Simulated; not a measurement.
Single-point calculation, with input and output: LaAlH$_{6}$

- system: LaAlH$_{6}$ (R-3m, 8 atoms in the cell)
- method: DFT PBEsol, scalar-relativistic, plane waves, PAW, no spin polarisation

The structure derives from a Materials Project entry. It belongs to a series of runs on one base structure; here: band edges sought over the zone. Figures and captions count atoms from 1; the log counts them from 0 in places.

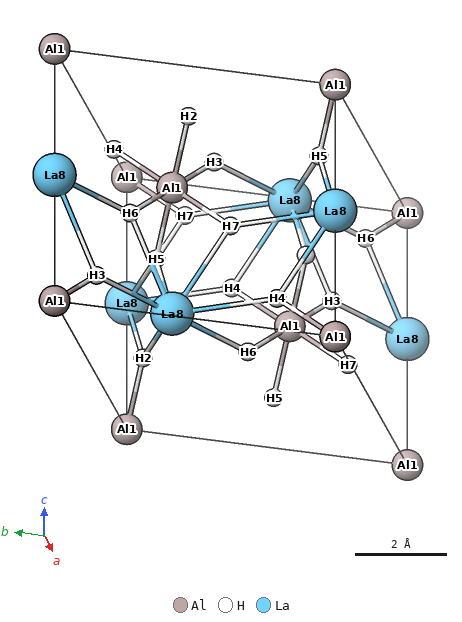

*The structure as given in the input (ball-and-stick view of the cell 3 times as large as that of the calculation, set on its symmetry axes, seen at an oblique angle; atoms are numbered from 1 in the order of the input). An atom can appear more than once, as a periodic image.*

Summary:

- outcome: converged
- space group (tolerance 0.01 Å): R-3m (166)
- electrons treated: 20
- free energy: −6782.5520 eV
- Fermi energy: 6.798 eV
- gap on the k-point mesh: 2.35 eV
- gap on the band path: 2.35 eV
- pressure: −0.02 GPa
- largest force (length of the vector): 0.001 eV/Å
- hardware: 8 threads of Arm Neoverse V1, 24 GiB of memory available, shared host
- wall time: 1.7 s (CPU time 9.8 s)
- peak memory: 0.44 GiB

Input:
```yaml
crystal:
  lattice:
    - [3.2206055537, 1.8594174817, 2.083937605]
    - [-3.2206055537, 1.8594174817, 2.083937605]
    - [0.0, -3.7188349684, 2.0839376006]
  atoms:
    - { symbol: Al, position: [0.0, 0.0, 0.0] }
    - { symbol: H, position: [0.9406501421, 0.297709523, 0.297709523] }
    - { symbol: H, position: [0.297709523, 0.9406501421, 0.297709523] }
    - { symbol: H, position: [0.297709523, 0.297709523, 0.9406501421] }
    - { symbol: H, position: [0.0593498579, 0.702290477, 0.702290477] }
    - { symbol: H, position: [0.702290477, 0.0593498579, 0.702290477] }
    - { symbol: H, position: [0.702290477, 0.702290477, 0.0593498579] }
    - { symbol: La, position: [0.5, 0.5, 0.5] }
basis:
  ecutwfc: 420
  xc_grid: 2
kpoints:
  mp_grid: { grid: [6, 6, 6] }
  band_path: { path: [VBM, CBM], npoints: 2 }
hamiltonian:
  xc: pbesol
scf:
  occupations: { method: gaussian, width: 0.02 }
output:
  forces: true
  stress: true
  eigenvalues: true
```

Run as:
```bash
dft run input.yaml --threads 8 --pin off --max-ram 14336MiB --backend cpu --events-out ev --progress --plain --runs-dir out
```

Output:
```
Engine: dft, aarch64-unknown-linux-gnu
Pseudopotentials: kind: paw
Pseudopotential: Al, paw, valence charge 3, recommended cutoff 420 eV (normal), Al.paw
Pseudopotential: H, paw, valence charge 1, recommended cutoff 420 eV (normal), H.paw
Pseudopotential: La, paw, valence charge 11, recommended cutoff 420 eV (normal), La.paw
Functional definition: PBEsol
  exchange = pbesol_x
  correlation = pbesol_c
Crystal: 8 atoms, lattice volume = 74.877 Å³
Basis set: ecut = 420 eV, 1459 PW (Γ), exchange–correlation on 60×60×60 points (8 copies of the dense FFT grid, shifted against one another)
Bands: 18, of which v1, the nominal top of the filled ones, is band 10 counted from 1 (9 counted from 0)
Symmetry: 12 space group operations
Space group: R-3m (ITA 166), of the structure as read, at distance tolerance 4.2e-5 Å
k-points: 32 of 216
Non-local potential: Al, projectors of the file, l = 0: 2, l = 1: 2, l = 2: 1
Non-local potential: H, projectors of the file, l = 0: 2, l = 1: 1
Non-local potential: La, projectors of the file, l = 0: 3, l = 1: 2, l = 2: 2, l = 3: 3
PAW form: soft (Blöchl's): semilocal exchange-correlation on the pseudo side does not see the compensation charge
PAW frozen core: Al, regenerated for the run's functional, and the local potential with it (the file was generated under x = pbe(κ = 0.804, μ = 0.2195149727645171), c = pbe(β = 0.06672455060314922))
PAW frozen core: La, regenerated for the run's functional, and the local potential with it (the file was generated under x = pbe(κ = 0.804, μ = 0.2195149727645171), c = pbe(β = 0.06672455060314922))
PAW one-centre angular grid: Al, 110 points (default); XC on 64 Gauss nodes
PAW one-centre angular grid: H, 110 points (default); XC on 64 Gauss nodes
PAW one-centre angular grid: La, 590 points (default); XC on 64 Gauss nodes
Initial density: superposition of atomic densities (neutral atoms: chi_scale 0, normalization atom), corrected by the library's trained network
Initial wavefunctions: pseudopotential atomic-orbital guess
Functional: x = pbesol(κ = 0.804, μ = 0.12345679012345678), c = pbesol(β = 0.046)
SCF iter   1: F=—  HF=-6782.564403 eV  |F-HF|=—  |Δ(HF+E_count)|=         —  Δρ=8.53e-3  dr2=3.98e-2  ethr=1.77e-3  ⟨swp⟩=5.9  Hψ=2967  notcnv=0
preconditioner: auto → none  [insulator: Δε(μ)=2.267 eV  Ē_g=10.594 eV  σ=0.020 eV  W_gap=1.00  n_scr=12 (ndim 8)  ℏωp=18.2 eV  f_vac=0.000  D(μ)=0.00/eV (n_scr^D=0)  ε∞_Penn≈4.0]
SCF iter   2: F=—  HF=-6782.553231 eV  |F-HF|=—  |Δ(HF+E_count)|=   1.12e-2  Δρ=2.87e-3  dr2=4.71e-3  ethr=1.99e-4  ⟨swp⟩=3.0  Hψ=1269  notcnv=0  defer=32
SCF iter   3: F=—  HF=-6782.552313 eV  |F-HF|=—  |Δ(HF+E_count)|=   9.17e-4  Δρ=1.09e-3  dr2=1.29e-3  ethr=2.36e-5  ⟨swp⟩=3.0  Hψ=1225  notcnv=0  defer=32
SCF iter   4: F=—  HF=-6782.551969 eV  |F-HF|=—  |Δ(HF+E_count)|=   3.44e-4  Δρ=1.85e-4  dr2=1.16e-5  ethr=6.45e-6  ⟨swp⟩=2.0  Hψ=951  notcnv=0  defer=32
SCF iter   5: F=—  HF=-6782.552000 eV  |F-HF|=—  |Δ(HF+E_count)|=   3.03e-5  Δρ=3.83e-5  dr2=4.14e-7  ethr=5.80e-8  ⟨swp⟩=2.3  Hψ=885  notcnv=0  defer=32
SCF iter   6: F=-6782.552000 eV  HF=-6782.552000 eV  |F-HF|=3.81e-9  |Δ(HF+E_count)|=   4.08e-7  Δρ=3.93e-6  dr2=4.74e-9  ethr=5.00e-10  ⟨swp⟩=8.1  Hψ=2656  notcnv=0
SCF 1 converged in 6 iterations: F = -6782.552000 eV  dr2 = 4.74e-9
  greatest PAW one-centre occupation: 0.972 electrons in one spin orbital (limit 2), on the La atom at site 7 (counted from 0), in its partial waves of l = 0
NSCF: frozen V_eff on 32 k-points
NSCF: frozen V_eff on 32 k-points
NSCF: frozen V_eff on 32 k-points
NSCF: frozen V_eff on 32 k-points
NSCF: frozen V_eff on 11 k-points
NSCF: frozen V_eff on 21 k-points
NSCF: frozen V_eff on 26 k-points
NSCF: frozen V_eff on 14 k-points
NSCF: frozen V_eff on 9 k-points
NSCF: frozen V_eff on 3 k-points
NSCF: frozen V_eff on 3 k-points
SCF converged after 6 iterations
Free energy (F): -6782.552000 eV
Harris-Foulkes:  -6782.552000 eV  (|F-HF|=3.81e-9)
Internal energy: -6782.552000 eV  (E = F + TS)
E sigma→0 (E₀):  -6782.552000 eV
Fermi energy:    6.798346 eV
--- Per-component energies (eV) ---
  E_band       = -73.959102
  E_kinetic    = 298.730125
  E_local      = -454.842373  (includes V_loc(G=0)·N_el)
  E_nonlocal   = 116.139712
  E_hartree    = 143.337526
  E_xc         = -232.155823
  E_vxc        = -247.372839  (∫ρ·V_xc dr)
  E_paw        = -5787.120675  (= ΣΔE_a)
  E_vpaw       = -73.280743  (= ΣTr[D̂ρ^β])
  E_aug_tail   = -0.007364  (compensation charges beyond the density's cutoff)
  E_ewald      = -866.821778
  E_core_change = 0.188648  (= ΣΔE_core)
  E_smearing   = -0.000000  (= −TS)
  E_closure    = -0.000000  (closes the sum)
  Σ components = -6782.552000   (vs F -6782.552000, Δ=0.00e0)
--- Forces (eV/Å), atoms counted from 1 ---
  atom   1  Al     0.00000000    -0.00000000    -0.00000000
  atom   2  H     -0.00078555    -0.00045354     0.00047330
  atom   3  H      0.00078555    -0.00045354     0.00047330
  atom   4  H      0.00000000     0.00090707     0.00047330
  atom   5  H      0.00078555     0.00045354    -0.00047330
  atom   6  H     -0.00078555     0.00045354    -0.00047330
  atom   7  H      0.00000000    -0.00090707    -0.00047330
  atom   8  La     0.00000000     0.00000000     0.00000000
  max |Σ_I F_I| component: 3.25e-19 eV/Å
--- Stress (GPa, compression-positive) ---
       -0.022905       0.000000       0.000000
        0.000000      -0.022905      -0.000000
       -0.000000      -0.000000      -0.012851
  P = ⅓ Tr σ = -0.0196 GPa (-0.196 kbar)
--- Band table (eV; the first three rows and the last of 32) ---
  k-point 0: bands = ["-25.3233", "-9.1980", "-8.9297", "-8.9297", "-2.2631", "3.1497", "3.1497", "3.9075", "3.9075", "4.0699", "7.9716", "9.2421", "9.3640", "9.4202", "9.4202", "9.4815", "9.4815", "9.7682"]
  k-point 1: bands = ["-25.3182", "-9.2460", "-8.9965", "-8.9240", "-1.9437", "2.6158", "2.9446", "3.6735", "4.2779", "4.2905", "8.4441", "8.9897", "9.3201", "9.3866", "9.3868", "9.5365", "9.5661", "9.7657"]
  k-point 2: bands = ["-25.3080", "-9.4199", "-9.0336", "-8.9127", "-1.1175", "1.4432", "2.7092", "3.1128", "4.9177", "5.1138", "8.7584", "9.0530", "9.1846", "9.3414", "9.3424", "9.5390", "9.5681", "9.8362"]
  k-point 31: bands = ["-25.2655", "-9.3570", "-9.3210", "-9.3210", "0.7239", "1.3015", "2.2027", "2.2027", "4.2428", "4.2428", "8.7965", "9.4229", "9.4229", "9.5199", "9.5199", "9.5506", "9.5992", "11.1734"]
```

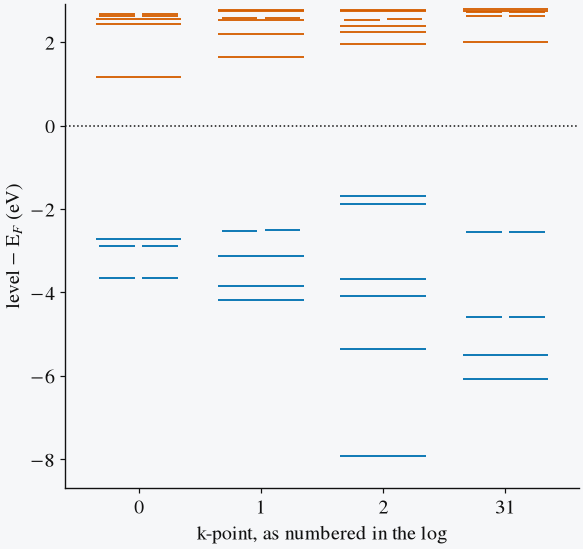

*Kohn–Sham levels near the Fermi level (dotted) at the few k-points that the log prints; levels within 0.02 eV of each other stand side by side.*

Among these points the highest filled and lowest empty levels are 2.86 eV apart; the gap on the full mesh, 2.35 eV, has an edge at a point that isn't printed.
